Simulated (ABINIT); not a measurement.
## How RbScS2 absorbs and reflects light

Wanted: where RbScS2 starts to absorb, how strongly, and its refractive index.

Program: ABINIT 10.8.3. Level of theory: DFT, PBE, plane waves with norm-conserving potentials (PseudoDojo), scalar-relativistic, independent-particle linear optical response without local fields. Results are calculated unless marked as measured.

**1. Starting point**

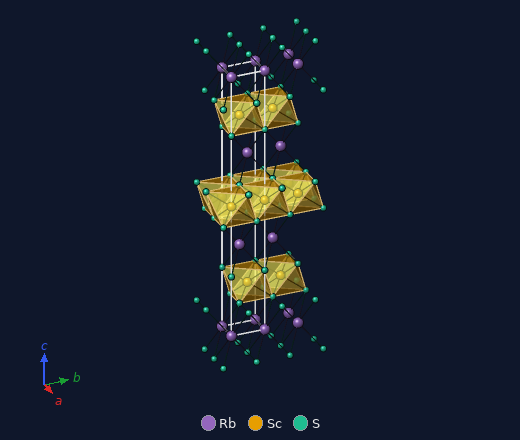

Start, viewed slightly off an axis; rubidium purple, scandium orange, sulfur teal. 1×2×1 cells are drawn. This picture shows the conventional cell, with its axes. Some periodic images of atoms are drawn too.

**2. Ground state, bands and velocity matrix elements**

The self-consistent density comes first; it also tells whether there is a gap, which decides the occupations and the need for a Drude term.

This step: DFT, PBE, plane waves with norm-conserving potentials (PseudoDojo), scalar-relativistic, ground state, bands at fixed density and velocity matrix elements (ABINIT 10.8.3).

The input, run.abi:

```
# ground state, bands on a dense mesh, and the derivatives d/dk of the wave functions
ndtset 3

ngkpt1 7 7 7
shiftk1 0.0 0.0 0.0
tolvrs1 1.0d-12
nband1 20
prtden1 1

iscf2 -2
getden2 1
ngkpt2 10 10 10
shiftk2 0.0 0.0 0.0
kptopt2 1
nband2 56
nbdbuf2 4
tolwfr2 1.0d-14

optdriver3 8
wfk_task3 "wfk_ddk"
prtevk3 1
getwfk3 2
getden3 1
iscf3 -2
ngkpt3 10 10 10
shiftk3 0.0 0.0 0.0
kptopt3 1
nband3 56

nshiftk 1
occopt 3
tsmear 0.001837
ecut 45.0
nstep 80
iomode 3
chksymbreak 0
chkprim 0
chksymtnons 0
acell 3*1.0 Angstrom
rprim
  1.914950000013 1.105596897992 7.552000000000
  -1.914950000013 1.105596897992 7.552000000000
  0.000000000000 -2.211193795985 7.552000000000
natom 4
ntypat 3
znucl 37 21 16
typat 1 2 3 3
xred
  0.000000000000 0.000000000000 0.000000000000
  0.500000000000 0.500000000000 0.500000000000
  0.771890000000 0.771890000000 0.771890000000
  0.228110000000 0.228110000000 0.228110000000
pseudos "Rb.upf, Sc.upf, S.upf"
```

The run is started by

```bash
mpirun -n 4 abinit run.abi
```

Numbers of over 12 decimals in the logs are rounded to 6 here.

What it wrote:

```text
DATASET    1 : space group R-3 m (#166); Bravais hR (rhombohedral)
 DATASET    2 : space group R-3 m (#166); Bravais hR (rhombohedral)
 DATASET    3 : space group R-3 m (#166); Bravais hR (rhombohedral)
            ngfft          90      90      90
                         0.03499    0.03499    0.03499    0.01749    0.01749    0.03499
                         0.03499    0.01749    0.01749    0.01749    0.00583    0.01749
                         0.01749    0.01749    0.01749    0.01749    0.01749    0.03499
                         0.03499    0.03499    0.03499    0.01749    0.03499    0.03499
                         0.03499    0.01749    0.03499    0.01749    0.00583    0.01749
                         0.01749    0.01749    0.01749    0.03499    0.03499    0.01749
                         0.00600    0.01200    0.01200    0.01200    0.01200    0.01200
                         0.01200    0.01200    0.00600    0.00600    0.01200    0.01200
                         0.01200    0.01200    0.01200    0.00600    0.00600    0.01200
                         0.01200    0.01200    0.00600    0.00600    0.01200    0.00600
                         0.00300    0.00200    0.00600    0.00600    0.00600    0.00600
                         0.00600    0.00600    0.00600    0.00600    0.00600    0.01200
                         0.01200    0.01200    0.01200    0.01200    0.01200    0.01200
                         0.00600    0.01200    0.01200    0.01200    0.01200    0.01200
                         0.01200    0.01200    0.00600    0.00600    0.01200    0.01200
                         0.01200    0.01200    0.01200    0.00600    0.00600    0.01200
[...]
== DATASET  1 ==================================================================
 Real(R)+Recip(G) space primitive vectors, cartesian coordinates (Bohr,Bohr^-1):
 R(1)=  3.6187310  2.0892753 14.2712117  G(1)=  0.1381700  0.0797725  0.0233570
 R(2)= -3.6187310  2.0892753 14.2712117  G(2)= -0.1381700  0.0797725  0.0233570
 R(3)=  0.0000000 -4.1785507 14.2712117  G(3)=  0.0000000 -0.1595450  0.0233570
 Unit cell volume ucvol=  6.4738716E+02 bohr^3
 Angles (23,13,12)=  2.81689089E+01  2.81689089E+01  2.81689089E+01 degrees
 getcut: wavevector=  0.0000  0.0000  0.0000  ngfft=  90  90  90
     iter   Etot(hartree)      deltaE(h)  residm     vres2
 ETOT  1  -97.608658843819    -9.761E+01 8.177E-02 4.098E+03
 ETOT  2  -97.497847683511     1.108E-01 6.609E-02 1.760E+04
 ETOT  3  -97.794796069932    -2.969E-01 1.256E-02 3.044E+02
 ETOT  4  -97.796804520377    -2.008E-03 1.496E-02 1.255E+02
 ETOT  5  -97.797496775423    -6.923E-04 3.761E-03 3.056E+00
 ETOT  6  -97.797530387936    -3.361E-05 4.364E-03 2.066E+00
 ETOT  7  -97.797548687247    -1.830E-05 2.983E-03 2.804E-02
 ETOT  8  -97.797549580486    -8.932E-07 3.200E-03 1.228E-02
 ETOT  9  -97.797549784182    -2.037E-07 2.186E-03 3.698E-03
 ETOT 10  -97.797549824620    -4.044E-08 1.957E-03 1.085E-04
 ETOT 11  -97.797549827715    -3.096E-09 1.796E-03 7.359E-05
 ETOT 12  -97.797549828815    -1.099E-09 1.306E-03 6.253E-06
 ETOT 13  -97.797549828914    -9.983E-11 1.190E-03 1.035E-07
 ETOT 14  -97.797549828931    -1.664E-11 7.184E-04 3.302E-08
 ETOT 15  -97.797549828935    -3.723E-12 6.824E-04 8.380E-09
 ETOT 16  -97.797549828932     2.501E-12 6.141E-04 3.140E-09
 ETOT 17  -97.797549828939    -6.253E-12 5.981E-04 4.630E-10
 ETOT 18  -97.797549828934     4.903E-12 6.354E-04 4.167E-11
 ETOT 19  -97.797549828924     9.223E-12 5.688E-04 1.621E-11
 ETOT 20  -97.797549828928    -3.453E-12 5.715E-04 4.970E-13
 At SCF step   20       vres2   =  4.97E-13 < tolvrs=  1.00E-12 =>converged.
 Cartesian components of stress tensor (hartree/bohr^3)
  sigma(1 1)= -5.02441405E-05  sigma(3 2)=  0.00000000E+00
  sigma(2 2)= -5.02441405E-05  sigma(3 1)=  0.00000000E+00
  sigma(3 3)= -4.17580285E-05  sigma(2 1)=  0.00000000E+00
 Mean square residual over all n,k,spin=   34.860E-07; max=  57.146E-05
 Fermi (or HOMO) energy (hartree) =   0.16935   Average Vxc (hartree)=  -0.34362
 Eigenvalues (hartree) for nkpt=  44  k points:
 kpt#   1, nband= 20, wtk=  0.00292, kpt=  0.0000  0.0000  0.0000 (reduced coord)
  -1.66387   -0.87840   -0.87590   -0.87590   -0.83014   -0.30162   -0.29034   -0.23435
  -0.23435   -0.21831    0.01377    0.07300    0.07300    0.12438    0.13704    0.13704
   0.22854    0.22854    0.23190    0.26932
   2.00000    2.00000    2.00000    2.00000    2.00000    2.00000    2.00000    2.00000
   2.00000    2.00000    2.00000    2.00000    2.00000    2.00000    2.00000    2.00000
   0.00000    0.00000    0.00000    0.00000
kinetic             :  3.26242781412541E+01
hartree             :  2.11895957081325E+01
xc                  : -2.16082879548695E+01
Ewald energy        : -6.59434416399091E+01
psp_core            :  3.26094823930372E+00
local_psp           : -7.17096707146440E+01
non_local_psp       :  4.38902839187127E+00
internal            : -9.77975498288611E+01
'-kT*entropy'       : -6.68599295519281E-11
total_energy        : -9.77975498289279E+01
total_energy_eV     : -2.66120690230553E+03
 Cartesian components of stress tensor (hartree/bohr^3)
  sigma(1 1)= -5.02441405E-05  sigma(3 2)=  0.00000000E+00
  sigma(2 2)= -5.02441405E-05  sigma(3 1)=  0.00000000E+00
  sigma(3 3)= -4.17580285E-05  sigma(2 1)=  0.00000000E+00
-Cartesian components of stress tensor (GPa)         [Pressure=  1.3950E+00 GPa]
== DATASET  2 ==================================================================
 Real(R)+Recip(G) space primitive vectors, cartesian coordinates (Bohr,Bohr^-1):
 R(1)=  3.6187310  2.0892753 14.2712117  G(1)=  0.1381700  0.0797725  0.0233570
 R(2)= -3.6187310  2.0892753 14.2712117  G(2)= -0.1381700  0.0797725  0.0233570
 R(3)=  0.0000000 -4.1785507 14.2712117  G(3)=  0.0000000 -0.1595450  0.0233570
 Unit cell volume ucvol=  6.4738716E+02 bohr^3
 Angles (23,13,12)=  2.81689089E+01  2.81689089E+01  2.81689089E+01 degrees
 getcut: wavevector=  0.0000  0.0000  0.0000  ngfft=  90  90  90
 Mean square residual over all n,k,spin=   58.323E-16; max=  99.995E-16
 Eigenvalues (hartree) for nkpt= 116  k points:
 kpt#   1, nband= 56, wtk=  0.00100, kpt=  0.0000  0.0000  0.0000 (reduced coord)
  -1.66387   -0.87840   -0.87590   -0.87590   -0.83014   -0.30162   -0.29034   -0.23435
  -0.23435   -0.21831    0.01377    0.07300    0.07300    0.12438    0.13704    0.13704
   0.22854    0.22854    0.23190    0.26932    0.29832    0.29832    0.34514    0.36084
   0.40264    0.40264    0.47047    0.47047    0.47722    0.47722    0.49804    0.55840
   0.60023    0.60128    0.60128    0.60637    0.60637    0.62094    0.71115    0.72067
   0.72874    0.72874    0.78014    0.80835    0.80835    0.90615    0.93730    0.93730
   0.95674    0.95674    0.98057    1.04126    1.07371    1.07371    1.15573    1.15585
== DATASET  3 ==================================================================
            ngfft          90      90      90
[...]
0.01200    0.01200    0.01200    0.01200    0.01200    0.01200
                         0.00600    0.01200    0.01200    0.01200    0.01200    0.01200
                         0.01200    0.01200    0.00600    0.00600    0.01200    0.01200
                         0.01200    0.01200    0.01200    0.00600    0.00600    0.01200
                         0.01200    0.01200    0.00600    0.00600    0.01200    0.00600
                         0.00300    0.00200    0.00600    0.00600    0.00600    0.00600
                         0.00600    0.00600    0.00600    0.00600    0.00600    0.01200
                         0.01200    0.01200    0.01200    0.01200    0.01200    0.01200
[shortened to cell, iterations, levels, energies and stress; the echo of variables, forces, comments, warnings and credits are left out]
```

The job ended after 29 min (4 MPI ranks of Arm Neoverse V2, shared host; peak memory 0.45 GiB).

Read-outs, printed or worked out from the files:

```
total energy           : -97.80 Ha
gap on the k-mesh      : 1.738 eV
direct gap on the mesh : 2.490 eV
```

There is a gap, 1.74 eV on this mesh (points off the mesh can give less), so no carriers' term is needed.

**3. Optical response**

The spectrum is a sum over vertical transitions between filled and empty bands at the fixed density, so many empty bands are needed.

This step: DFT, PBE, plane waves with norm-conserving potentials (PseudoDojo), scalar-relativistic, independent-particle linear optical response without local fields (ABINIT 10.8.3).

The input, optic.abi:

```
&FILES
 ddkfile_1 = 'runo_DS3_1_EVK.nc',
 ddkfile_2 = 'runo_DS3_2_EVK.nc',
 ddkfile_3 = 'runo_DS3_3_EVK.nc',
 wfkfile = 'runo_DS2_WFK.nc'
/
&PARAMETERS
 broadening = 0.001837,
 domega = 0.0020212,
 maxomega = 0.80849,
 scissor = 0.0,
 tolerance = 0.002,
 nband_sum = 52
/
&COMPUTATIONS
 num_lin_comp = 2,
 lin_comp = 11, 33,
 num_nonlin_comp = 0,
 num_linel_comp = 0,
 num_nonlin2_comp = 0
/
```

The run is started by

```bash
optic optic.abi
```

What it wrote:

```text

 OPTIC has originally been developed by
 S. Sharma, J. K. Dewhurst and C. Ambrosch-Draxl, Phys. Rev. B 67, 165332 (2003), and
 S. Sharma and C. Ambrosch-Draxl, Physica Scripta T 109 (2004).

 rprimd(bohr)      =   3.61873   2.08928  14.27121
                      -3.61873   2.08928  14.27121
                       0.00000  -4.17855  14.27121
 natom             =       4
 nkpt,mband        =     116      56
 ecut              =  45.00000 Ha
 newocc: new Fermi energy is       0.169029 , with nelect=     32.000000, Number of bisection calls: 22
 Fermi level: 4.5995  (eV)

 fermie            =   0.16903 Ha   4.59952 eV
 Scissor shift     =   0.00000 Ha
 Tolerance on closeness to singularities     =   0.00200 Ha
 Smearing factor      =   0.00184 Ha
 Will use the antiresonant approximation (meaning that the antiresonant terms are neglected)
 Will not perform the bands decomposition
 linear coeffs to be calculated :
 11 33
 non-linear coeffs to be calculated :

 electronic part of electro-optic coeffs to be calculated :

 non-linear coeffs (V2) to be calculated :

 linear optic matrix elements will be printed :0
 optic : Call pmat2cart
 No scissor shift to be applied. Returning to main optic routine.
 optic : Call linopt
  linopt            1           1
 calculated the component:           1           1   of dielectric function
  with broadening:         (0.000000,1.83700000000000009E-003)
 and scissors shift:   0.000000
 energy window:   73.944131      eV   2.717397      Ha
  linopt            3           3
 calculated the component:           3           3   of dielectric function
  with broadening:         (0.000000,1.83700000000000009E-003)
 and scissors shift:   0.000000
 energy window:   73.944131      eV   2.717397      Ha
 optic : Call nlinopt
 optic : Call linelop
 optic : Call nonlinopt

================================================================================

 Calculation completed.
-
program: optic
version: 10.8.3
start_datetime:
end_datetime:
overall_cpu_time:           1.1
overall_wall_time:           1.2
mpi_procs: 1
omp_threads: 1
...
```

It took 1.6 s on 1 thread; peak memory 0.08 GiB.

Read-outs, printed or worked out from the files:

| Property | Result |
| --- | --- |
| electronic dielectric constant ε∞, mean over x, y and z (by symmetry where fewer were run) | 6.368 |

The Im ε has structure finer than the step of the table below, so its rows give means over 2 eV, whole bins alone (the curve runs from 0.0550 to 21.9 eV). Peaks (eV: height): E ∥ x 2.9: 9.92, 4.7: 8.50, 5.2: 7.27, 7.6: 4.64; E ∥ z 3.1: 5.79, 3.6: 4.94, 4.8: 9.29, 5.5: 6.85, 6.4: 5.26, 6.8: 5.42, 7.4: 7.12.

Sum at mesh points, not converged in k; values under the direct gap are tails of Lorentzian lines. Im ε against photon energy; means over each step:

```
photon energy (eV)  E ∥ x  E ∥ z
                 2   2.01  0.742
                 4   6.24   4.82
                 6   4.88   5.00
                 8   3.38   5.09
                10   2.66   2.65
                12   2.06   1.97
                14   1.54   1.10
                16   1.41  0.883
                18   1.17   1.48
                20  0.536  0.767
```

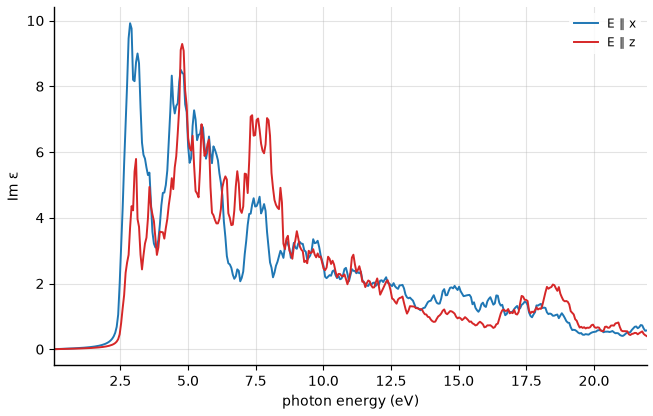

Im ε, plotted against photon energy.

The reflectivity at normal incidence has structure finer than the step of the table below, so its rows give means over 1 eV, whole bins alone (the curve runs from 0.0550 to 21.9 eV). Peaks (eV: height): E ∥ x 2.8: 36.9, 4.8: 34.7, 6.3: 38.0, 7.9: 30.8, 9.9: 26.0, 17.6: 22.2, 19.1: 32.6; E ∥ z 4.8: 35.0, 5.8: 30.9, 8.0: 41.5, 8.5: 41.1, 9.1: 29.6, 12.5: 29.3, 19.4: 34.3.

Sum at mesh points, not converged in k. Reflectivity at normal incidence against photon energy; means over each step:

```
photon energy (eV)  E ∥ x (%)  E ∥ z (%)
                 1       20.5       17.7
                 2       25.3       20.5
                 3       32.5       25.0
                 4       24.9       24.1
                 5       31.1       29.0
                 6       33.1       24.4
                 7       17.9       24.2
                 8       22.7       35.1
                 9       19.7       28.1
                10       21.3       24.8
                11       18.2       22.9
                12       17.3       23.5
                13       18.6       23.2
                14       11.5       16.2
                15       16.5       13.1
                16       15.6       6.29
                17       15.8       7.62
                18       18.5       10.7
                19       25.6       26.1
                20       14.9       19.3
                21       9.38       17.2
```

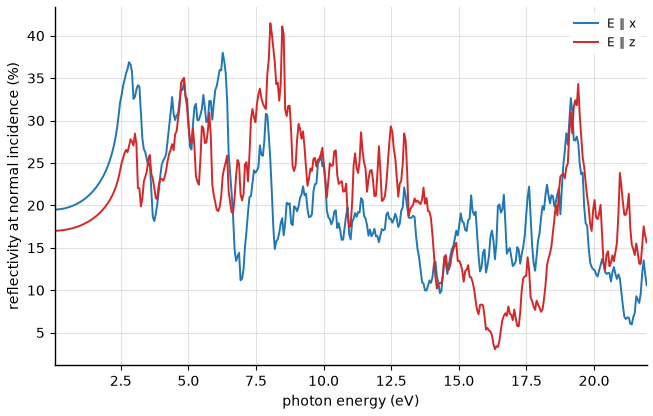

Reflectivity at normal incidence, plotted against photon energy.

The loss function −Im 1/ε at q → 0 has structure finer than the step of the table below, so its rows give means over 1 eV, whole bins alone (the curve runs from 0.0550 to 21.9 eV). Peaks (eV: height): E ∥ x 13.6: 0.800, 16.7: 0.965, 17.7: 1.02, 19.6: 2.27, 21.0: 1.85, 21.9: 1.59; E ∥ z 14.1: 1.18, 15.5: 1.15, 17.6: 0.808, 20.3: 1.79, 21.3: 2.25.

Sum at mesh points, not converged in k; values under the direct gap are tails of Lorentzian lines. Table of loss function −Im 1/ε at q → 0 by energy loss; means over each step:

```
energy loss (eV)    E ∥ x    E ∥ z
               1   8.0e-4   6.5e-4
               2  0.00342  0.00237
               3   0.0716   0.0469
               4   0.0900   0.0654
               5    0.122    0.110
               6    0.192    0.165
               7    0.283    0.148
               8    0.297    0.174
               9    0.309    0.318
              10    0.378    0.369
              11    0.430    0.426
              12    0.488    0.503
              13    0.600    0.701
              14    0.628    0.940
              15    0.562    0.979
              16    0.708    0.881
              17    0.794    0.572
              18    0.841    0.591
              19     1.21    0.708
              20     1.84     1.50
              21     1.50     1.65
```

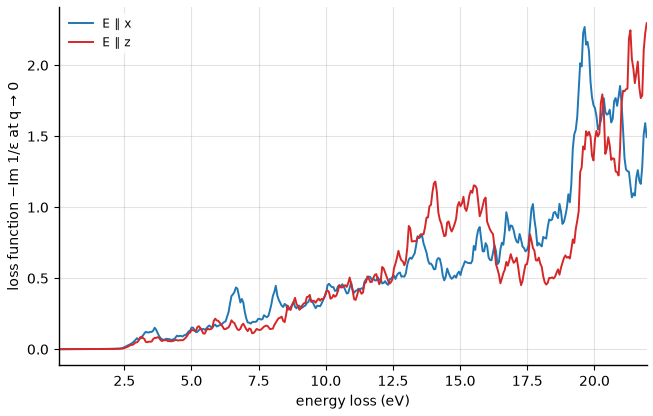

Loss function −Im 1/ε at q → 0 against energy loss.

Optical constants at common wavelengths, from n + ik = √ε:

```
wavelength (nm)   n x    k x  R (%) x   1/α x   n z    k z  R (%) z   1/α z
           1550  2.62  0.005     20.1   23 µm  2.43  0.003     17.4   35 µm
           1064  2.67  0.009     20.8  9.4 µm  2.46  0.006     17.8   15 µm
            800  2.76  0.015     22.0  4.3 µm  2.52  0.009     18.6  7.1 µm
            532  3.28  0.086     28.5  490 nm  2.79  0.037     22.3  1.2 µm
            365  2.34  1.244     26.3   23 nm  2.72  0.574     23.3   51 nm
            308  2.70  0.823     24.9   30 nm  2.65  0.671     23.1   37 nm
            193  1.03  1.426     33.0   11 nm  1.93  1.340     25.7   11 nm
```

Below the direct gap, k and the depth come from the tails of the Lorentzian lines, not from transitions.

Rows near the edge hang on the gap, which this functional as a rule makes too small, and phonon-assisted absorption is left out.

**4. What came out**

- electronic dielectric constant ε∞, mean over x, y and z (by symmetry where fewer were run) (independent particles): 6.37

**Reading.** At this level (PBE, independent particles) RbScS2 has a mean ε∞ = 6.37 and n = 2.62 at 1550 nm (E ∥ x). On the mesh the gap is 1.74 eV and the least direct gap 2.49 eV, so on this mesh the band edges lie at different points. The static values by axis are 6.66 (x), 5.78 (z). Excitons and phonon-assisted transitions are missing, and so are local fields; PBE gaps are as a rule too small, which pulls the onset down and ε∞ up. The curves end at 22 eV, about where the summed bands run out. The sum runs over mesh points 0.19 Å⁻¹ apart with no interpolation, so peaks are partly noise of the mesh and static values carry its error. Besides steps told in other documents, this task had 1 run with a known fault of program or setting; those not told in a step above aren't shown.

[Logs are printed without paths, hosts, clocks, repeated set-up lines and the standing remarks that a program may print on its own settings, such as how far it seeks lower states.]

[Hosts, paths, dates, database ids (printed as entryN), source tags and the programs' standing remarks are cut or masked in the printed files.]
